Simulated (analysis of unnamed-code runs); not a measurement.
# Levels of V_Se(1) in a monolayer of Bi₂Se₃

A Se vacancy (V_Se(1)) in a single layer of Bi₂Se₃, cut from the R3̄m crystal, in a cell of 45 atoms before the defect (PBEsol). Dots mark filled levels, two electrons each. The number in brackets tells inequivalent sites apart, in the order of the run's input.

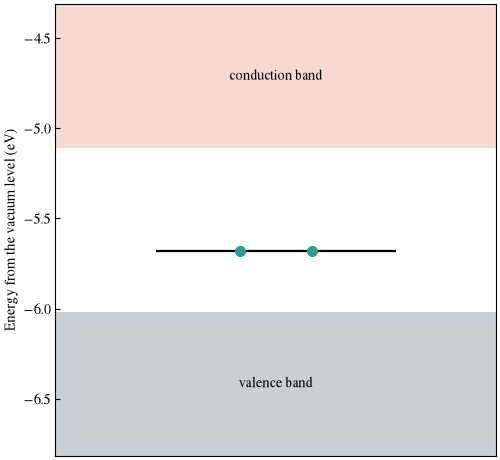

The host's gap runs from 6.02 to 5.11 eV below the vacuum, so it is 0.91 eV wide. Gaps by PBEsol fall short of measured ones as a rule, and spin–orbit coupling, left out here, shifts the band edges too. More than 0.15 eV from its edges the defect has one filled level, 0.34 eV above the valence edge, and no empty one. The neutral defect costs 1.40 eV under Bi-rich and 2.00 eV under Se-rich conditions. The layer was cut from the bulk crystal; whether it can stand alone isn't tested. These are one-particle levels of the neutral defect at the zone centre; they show where charge could go, not at which Fermi level the charge changes.

Values given without a source come from calculations.

Measured cost of this study's runs, whether or not they are used above (cutoff 420 eV), all on 1 × NVIDIA GB200 (shared by up to 2 runs) with 32 threads of Arm Neoverse V2, shared host:

| run | level | formula | atoms | k-mesh | wall time |
| --- | --- | --- | --- | --- | --- |
| cell relaxation | PBEsol | Bi2Se3 | 5 | 9×9×1 | 7.9 s |
| SCF | PBEsol | Bi2Se3 | 45 | 2×2×1 | 2.7 s |
| relaxation of atoms | PBEsol | Bi2Se3 | 45 | 2×2×1 | 6.1 s |
| SCF and bands | PBEsol | Bi2Se3 | 5 | 6×6×1 | 2.7 s |
| relaxation of atoms | PBEsol | Bi9Se13 | 44 | 2×2×1 | 6.7 s |
| relaxation of atoms | PBEsol, spin-polarised | Bi9Se13 | 44 | 2×2×1 | 14 s |
| SCF and DOS | PBEsol | Bi9Se13 | 44 | 2×2×1 | 11 s |
| SCF and DOS | PBEsol, spin-polarised | Bi9Se13 | 44 | 2×2×1 | 24 s |
